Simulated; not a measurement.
## Bands by layer and vacuum level of bilayer VClO

Aim: the bands that angle-resolved photoemission would see on bilayer VClO, and the vacuum level.

Program: an electronic-structure code. Level of theory: DFT, PBEsol+U, plane-wave PAW, default files, scalar-relativistic. Results are calculated unless marked as measured.

### 1. The starting structure

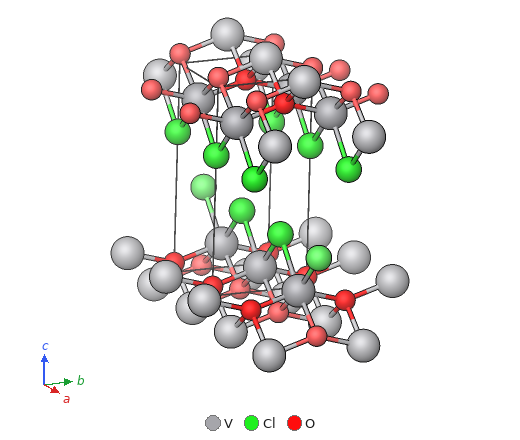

Start, viewed slightly off an axis; vanadium grey, chlorine green, oxygen red. 2×1×1 cells are drawn. Some periodic images of atoms are drawn too.

### 2. The crystal that the slab is cut from

The crystal itself, as given and without relaxation, is the reference for what the surface changes.

Contents of input.yaml:

```yaml
crystal:
  lattice:
    - [3.3, 0.0, 0.0]
    - [0.0, 3.78, 0.0]
    - [0.0, 0.0, 7.91]
  atoms:
    - { symbol: V, position: [0.5, 0.0, 0.8852], spin: 2.0 }
    - { symbol: V, position: [0.0, 0.5, 0.1148], spin: 2.0 }
    - { symbol: Cl, position: [0.0, 0.0, 0.6721] }
    - { symbol: Cl, position: [0.5, 0.5, 0.3279] }
    - { symbol: O, position: [0.0, 0.0, 0.0458] }
    - { symbol: O, position: [0.5, 0.5, 0.9542] }
magnetization:
  spin_polarized: true
kpoints:
  mp_grid: { grid: [8, 6, 4] }
scf:
  occupations: { method: fermi_dirac, width: 0.02 }
  n_extra_bands: 4
hamiltonian:
  xc: pbesol
  pseudopotentials: { kind: paw }
  hubbard:
    projectors: ortho-atomic
    sites: [{ species: V, l: d, u_eff: 3.25 }]
output:
  forces: true
  stress: true
```

The run is started by

```sh
$ dft run input.yaml --threads 4 --pin off --max-ram 14336MiB --backend cpu --events-out ev --progress --plain --runs-dir out
```

Numbers of over 12 decimals in the logs are rounded to 6 here.

The log of the run:

```text
Warning: the band count 30 (scf.n_extra_bands) hosts the net moment |M| = 4.0000 μB (N_el = 52) but caps the reachable moment at 2·n_bands − N_el = 8.0000 μB, below the 34 bands that the automatic rule leaves for it — a moment growing past the seed, or the majority channel's smearing tail, pins there with fewer empty majority states than that count leaves; raise or omit scf.n_extra_bands unless the cap is intended
scf.n_extra_bands = 4 over 26 filled bands (N_el = 52.0): the run solves 30 bands
Engine: dft, aarch64-unknown-linux-gnu
Pseudopotentials: kind: paw
Pseudopotential: V, paw, valence charge 13, recommended cutoff 420 eV (normal), V.paw
Pseudopotential: Cl, paw, valence charge 7, recommended cutoff 420 eV (normal), Cl.paw
Pseudopotential: O, paw, valence charge 6, recommended cutoff 420 eV (normal), O.paw
Functional definition: PBEsol
  exchange = pbesol_x
  correlation = pbesol_c
Crystal: 6 atoms, lattice volume = 98.669 Å³
Basis set: ecut = 420 eV, 1957 PW (Γ), exchange–correlation on 48×54×108 points (8 copies of the dense FFT grid, shifted against one another)
Bands: 30, of which v1, the nominal top of the filled ones, is band 26 counted from 1 (25 counted from 0)
Symmetry: 8 space group operations
Space group: Pmmn (ITA 59), of the structure as read, at distance tolerance 4.6e-5 Å
Magnetic group: BNS 59.405 (UNI 503), of the structure as read, at distance tolerance 4.6e-5 Å
k-points: 60 of 192
Non-local potential: V, projectors of the file, l = 0: 3, l = 1: 2, l = 2: 3, l = 3: 1
Non-local potential: Cl, projectors of the file, l = 0: 2, l = 1: 2, l = 2: 2
Non-local potential: O, projectors of the file, l = 0: 2, l = 1: 2, l = 2: 1
PAW form: soft (Blöchl's): semilocal exchange-correlation on the pseudo side does not see the compensation charge
PAW frozen core: V, regenerated for the run's functional, and the local potential with it (the file was generated under x = pbe(κ = 0.804, μ = 0.219515), c = pbe(β = 0.066725))
PAW frozen core: Cl, regenerated for the run's functional, and the local potential with it (the file was generated under x = pbe(κ = 0.804, μ = 0.219515), c = pbe(β = 0.066725))
PAW frozen core: O, regenerated for the run's functional, and the local potential with it (the file was generated under x = pbe(κ = 0.804, μ = 0.219515), c = pbe(β = 0.066725))
PAW one-centre angular grid: V, 590 points (default); XC on 64 Gauss nodes
PAW one-centre angular grid: Cl, 110 points (default); XC on 64 Gauss nodes
PAW one-centre angular grid: O, 110 points (default); XC on 64 Gauss nodes
Initial density: superposition of atomic densities (chi_scale 0.1, normalization cell, long waves kept (reshape's long-wave potential 0.52 eV rms))
Starting moments: Σ|m| = 4 μB on 2 of 6 sites
Initial wavefunctions: pseudopotential atomic-orbital guess
Functional: x = pbesol(κ = 0.804, μ = 0.123457), c = pbesol(β = 0.046)
SCF iter   1: F=—  HF=-9023.127584 eV  |F-HF|=—  |Δ(HF+E_count)|=         —  Δρ=1.59e-1 (↑1.59e-1 ↓7.48e-2)  dr2=1.49e2  dr2_m=1.88e0  M=4.119 μB ∫|m|=7.092 μB  β_m=1.00  ethr=3.10e-3  ⟨swp⟩=6.0  Hψ=13833  notcnv=0
preconditioner: auto → Kerker (q_TF=auto, 2.452 Å⁻¹)  [metal: Δε(μ)=0.009 eV  Ē_g=7.448 eV  σ=0.020 eV  W_gap=0.11  n_scr=22 (ndim 8)  ℏωp=22.4 eV  f_vac=0.068  D(μ)=1.92/eV (n_scr^D=10)]
spin=Collinear: Kerker preconditioning applied to the charge; magnetization (m = ρ↑ − ρ↓) channel mixes plain (no charge-response kernel on spin).
SCF iter   2: F=—  HF=-9015.138419 eV  |F-HF|=—  |Δ(HF+E_count)|=    7.99e0  Δρ=4.23e-2 (↑4.23e-2 ↓2.63e-2)  dr2=8.31e0  dr2_m=4.97e-1  M=4.000 μB ∫|m|=5.392 μB  β_m=0.30  ethr=3.10e-3  ⟨swp⟩=3.5  Hψ=8905  notcnv=0  defer=105
SCF iter   3: F=—  HF=-9015.062978 eV  |F-HF|=—  |Δ(HF+E_count)|=   7.54e-2  Δρ=2.96e-2 (↑2.96e-2 ↓1.91e-2)  dr2=5.22e0  dr2_m=2.78e-1  M=4.000 μB ∫|m|=5.307 μB  β_m=0.30  ethr=3.10e-3  ⟨swp⟩=2.8  Hψ=7158  notcnv=0  defer=105
SCF iter   4: F=—  HF=-9014.715714 eV  |F-HF|=—  |Δ(HF+E_count)|=   3.47e-1  Δρ=1.88e-2 (↑1.88e-2 ↓1.64e-2)  dr2=1.53e0  dr2_m=1.77e-1  M=4.000 μB ∫|m|=5.111 μB  β_m=0.30  ethr=3.10e-3  ⟨swp⟩=2.6  Hψ=6965  notcnv=0  defer=105
SCF iter   5: F=—  HF=-9014.658746 eV  |F-HF|=—  |Δ(HF+E_count)|=   5.70e-2  Δρ=1.95e-2 (↑1.95e-2 ↓1.39e-2)  dr2=4.43e-1  dr2_m=1.90e-1  M=4.000 μB ∫|m|=4.807 μB  β_m=0.30  ethr=2.94e-3  ⟨swp⟩=2.2  Hψ=5998  notcnv=0  defer=105
SCF iter   6: F=—  HF=-9014.830750 eV  |F-HF|=—  |Δ(HF+E_count)|=   1.72e-1  Δρ=1.61e-2 (↑1.61e-2 ↓1.20e-2)  dr2=1.82e-1  dr2_m=1.34e-1  M=4.000 μB ∫|m|=4.712 μB  β_m=0.30  ethr=8.52e-4  ⟨swp⟩=2.4  Hψ=5437  notcnv=0  defer=105
SCF iter   7: F=—  HF=-9015.042474 eV  |F-HF|=—  |Δ(HF+E_count)|=   2.12e-1  Δρ=1.13e-2 (↑9.67e-3 ↓1.13e-2)  dr2=4.70e-2  dr2_m=9.06e-2  M=4.000 μB ∫|m|=4.629 μB  β_m=0.30  ethr=3.51e-4  ⟨swp⟩=3.2  Hψ=7276  notcnv=0  defer=104
Mixer restart at iter 7: flushing history
spin-set hold released at iteration 7 (site moments contracting): the magnetisation degrees of freedom join the quasi-Newton model from the next iteration; the mixer history was flushed
SCF iter   8: F=—  HF=-9015.227388 eV  |F-HF|=—  |Δ(HF+E_count)|=   1.85e-1  Δρ=9.94e-3 (↑9.94e-3 ↓8.18e-3)  dr2=1.72e-2  dr2_m=7.02e-2  M=4.000 μB ∫|m|=4.518 μB  β_m=0.65  ethr=9.03e-5  ⟨swp⟩=2.4  Hψ=5254  notcnv=0  defer=102
SCF iter   9: F=—  HF=-9015.536733 eV  |F-HF|=—  |Δ(HF+E_count)|=   3.09e-1  Δρ=4.43e-3 (↑2.63e-3 ↓4.43e-3)  dr2=2.42e-2  dr2_m=3.77e-3  M=4.000 μB ∫|m|=4.288 μB  β_m=0.64  ethr=3.30e-5  ⟨swp⟩=4.2  Hψ=8460  notcnv=0  defer=103
[...]
SCF 1 converged in 17 iterations: F = -9015.542691 eV  dr2 = 2.53e-8
  greatest PAW one-centre occupation: 1.000 electrons in one spin orbital (limit 2), on the V atom at site 1 (counted from 0), in its partial waves of l = 0
Symmetry: 4 space group operations
k-points: 72 of 192
Initial density: read from a saved state, or passed on in memory by an earlier SCF of this step, an earlier step, the calling program or the single point that the run made first
Starting moments: Σ|m| = 4 μB on 2 of 6 sites; this step starts from the density that it was given
Initial wavefunctions: those read from a saved state, or passed on in memory by an earlier step or the calling program
iter 1 solved again at ethr=4.87e-11 eV; its pass at ethr=1.92e-6 eV (dr2=2.53e-8 eV) is discarded
SCF iter   1: F=—  HF=-9015.542691 eV  |F-HF|=—  |Δ(HF+E_count)|=         —  Δρ=2.35e-6 (↑2.35e-6 ↓2.17e-6)  dr2=2.53e-8  dr2_m=1.20e-9  M=4.000 μB ∫|m|=4.194 μB  ethr=4.87e-11  ⟨swp⟩=1.0  Hψ=25172  notcnv=0
preconditioner: auto → Resta (q_TF=auto, 2.452 Å⁻¹)  ε∞=6.7  [insulator: Δε(μ)=1.435 eV  Ē_g=9.360 eV  σ=0.020 eV  W_gap=1.00  n_scr=22 (ndim 8)  ℏωp=22.4 eV  f_vac=0.111  D(μ)=0.00/eV (n_scr^D=0)  ε∞_Penn≈6.7]
spin=Collinear: Resta preconditioning applied to the charge; magnetization (m = ρ↑ − ρ↓) channel mixes plain (no charge-response kernel on spin).
SCF iter   2: F=—  HF=-9015.542700 eV  |F-HF|=—  |Δ(HF+E_count)|=   8.46e-6  Δρ=7.10e-5 (↑7.10e-5 ↓6.00e-5)  dr2=4.17e-5  dr2_m=9.22e-8  M=4.000 μB ∫|m|=4.195 μB  ethr=1.92e-6  ⟨swp⟩=1.0  Hψ=19003  notcnv=0
SCF iter   3: F=—  HF=-9015.542691 eV  |F-HF|=—  |Δ(HF+E_count)|=   8.50e-6  Δρ=5.73e-6 (↑5.73e-6 ↓4.49e-6)  dr2=1.36e-7  dr2_m=2.52e-9  M=4.000 μB ∫|m|=4.194 μB  ethr=8.53e-8  ⟨swp⟩=1.0  Hψ=9216  notcnv=0
SCF iter   4: F=-9015.542691 eV  HF=-9015.542691 eV  |F-HF|=7.46e-11  |Δ(HF+E_count)|=   5.81e-8  Δρ=2.55e-7 (↑2.55e-7 ↓2.31e-7)  dr2=1.78e-10  dr2_m=1.52e-11  M=4.000 μB ∫|m|=4.194 μB  ethr=1.92e-10  ⟨swp⟩=1.0  Hψ=9216  notcnv=0
an SCF along what the orbitals of the run's state read of its open shells (or to have them read: on a GPU, or by another smearing), with 4 of the crystal's symmetry operations given up (72 k-points in place of 60), reached no lower state that the run goes on to. This is no proof of a minimum
k-points: 60 of 192 (time reversal used)
iter 1 solved again at ethr=4.87e-11 eV; its pass at ethr=1.92e-6 eV (dr2=2.53e-8 eV) is discarded
SCF iter   1: F=—  HF=-9015.542691 eV  |F-HF|=—  |Δ(HF+E_count)|=         —  Δρ=2.35e-6 (↑2.35e-6 ↓2.17e-6)  dr2=2.53e-8  dr2_m=1.20e-9  M=4.000 μB ∫|m|=4.194 μB  ethr=4.87e-11  ⟨swp⟩=1.0  Hψ=20932  notcnv=0
spin=Collinear: Resta preconditioning applied to the charge; magnetization (m = ρ↑ − ρ↓) channel mixes plain (no charge-response kernel on spin).
SCF iter   2: F=—  HF=-9015.542700 eV  |F-HF|=—  |Δ(HF+E_count)|=   8.62e-6  Δρ=7.15e-5 (↑7.15e-5 ↓5.94e-5)  dr2=4.27e-5  dr2_m=7.78e-8  M=4.000 μB ∫|m|=4.195 μB  ethr=1.92e-6  ⟨swp⟩=1.0  Hψ=15828  notcnv=0
SCF iter   3: F=—  HF=-9015.542691 eV  |F-HF|=—  |Δ(HF+E_count)|=   8.67e-6  Δρ=5.28e-6 (↑5.28e-6 ↓3.99e-6)  dr2=1.02e-7  dr2_m=2.21e-9  M=4.000 μB ∫|m|=4.194 μB  ethr=8.72e-8  ⟨swp⟩=1.0  Hψ=7680  notcnv=0
SCF iter   4: F=-9015.542691 eV  HF=-9015.542691 eV  |F-HF|=7.09e-11  |Δ(HF+E_count)|=   6.22e-8  Δρ=2.89e-7 (↑2.89e-7 ↓2.30e-7)  dr2=1.72e-10  dr2_m=1.82e-11  M=4.000 μB ∫|m|=4.194 μB  ethr=1.92e-10  ⟨swp⟩=1.0  Hψ=7680  notcnv=0
an SCF along what the orbitals of the run's state read of its open shells (or to have them read: on a GPU, or by another smearing), with 4 of the crystal's symmetry operations given up, reached no lower state that the run goes on to. This is no proof of a minimum
SCF converged after 17 iterations
Magnetization: 4.0000 μB (28.0000 up, 24.0000 down)
Absolute magnetization: 4.1941 μB (∫|ρ↑−ρ↓|, with the PAW one-centre terms)
Spin contamination: 0.0266 ħ² per cell (⟨S²⟩ above its minimum at these occupations)
Per-site moments (μB) at R_I (Å): [(1.531717, 0.811482), (1.531717, 0.811482), (-0.012124, 0.972995), (-0.012124, 0.972995), (-0.016888, 0.811482), (-0.016888, 0.811482)]
Free energy (F): -9015.542691 eV
Harris-Foulkes:  -9015.542691 eV  (|F-HF|=7.94e-9)
Internal energy: -9015.542691 eV  (E = F + TS)
E sigma→0 (E₀):  -9015.542691 eV
Fermi energy:    7.086214 eV
--- Per-component energies (eV) ---
  E_band       = -599.137310
  E_kinetic    = 1339.418282
  E_local      = -6484.023339  (includes V_loc(G=0)·N_el)
  E_nonlocal   = 68.399728
  E_hartree    = 2847.889738
  E_xc         = -614.136710
  E_vxc        = -756.103836  (∫ρ·V_xc dr)
  E_hubbard    = 3.527581  (on-site DFT+U / exact-exchange correction)
  E_vhub       = -3.741540  (the Hubbard potential's part of the band-sum identity)
  E_paw        = -3761.282125  (= ΣΔE_a)
  E_vpaw       = -458.865861  (= ΣTr[D̂ρ^β])
  E_aug_tail   = 0.005706  (compensation charges beyond the density's cutoff)
  E_ewald      = -2415.868349
  E_core_change = 0.526798  (= ΣΔE_core)
  E_smearing   = -0.000000  (= −TS)
  E_closure    = 0.000000  (closes the sum)
  Σ components = -9015.542691   (vs F -9015.542691, Δ=0.00e0)
--- Forces (eV/Å), atoms counted from 1 ---
  atom   1  V      0.00000000     0.00000000    -0.00338037
  atom   2  V      0.00000000     0.00000000     0.00338037
  atom   3  Cl     0.00000000     0.00000000    -0.13508081
  atom   4  Cl     0.00000000     0.00000000     0.13508081
  atom   5  O      0.00000000     0.00000000    -0.03775479
  atom   6  O      0.00000000     0.00000000     0.03775479
  max |Σ_I F_I| component: 0.00e0 eV/Å
--- Stress (GPa, compression-positive) ---
        1.710249       0.000000       0.000000
        0.000000       0.699710       0.000000
        0.000000       0.000000       1.794166
  P = ⅓ Tr σ = 1.4014 GPa (14.014 kbar)
Occupation matrices written to <dir>
```

It took 60 s on 4 threads of Arm Neoverse V1, shared host; peak memory 1.4 GiB.

Reading the cycles: dr2 is the Hartree energy of the density residual (eV), the measure of convergence; HF is the Harris–Foulkes estimate of the energy, which meets the free energy F at convergence.

Numbers from this step:

| Quantity | Value |
| --- | --- |
| free energy | -9015.5427 eV |
| Fermi energy | 7.086 eV |
| gap by band count | 1.435 eV |
| magnetization | 4.000 μB |
| absolute magnetization | 4.194 μB |
| site moments | 1.532, 1.532, -0.01212, -0.01212, -0.01689, -0.01689 μB |
| symmetry operations | 8 |
| pressure | 1.401 GPa |

This run is spin-polarised, with a net moment of 4.00 μB a cell.

(Continued in part 2 of 4.)

[Logs are printed without paths, hosts, clocks, repeated set-up lines and the standing remarks that a program may print on its own settings, such as how far it seeks lower states.]

[Hosts, paths, dates, database ids (printed as entryN), source tags and the programs' standing remarks are cut or masked in the printed files.]

[Maps of the electrostatic potential energy from the program leave out the sawtooth potential of an applied field or a dipole correction, so their vacuum need not be flat; work functions include it.]
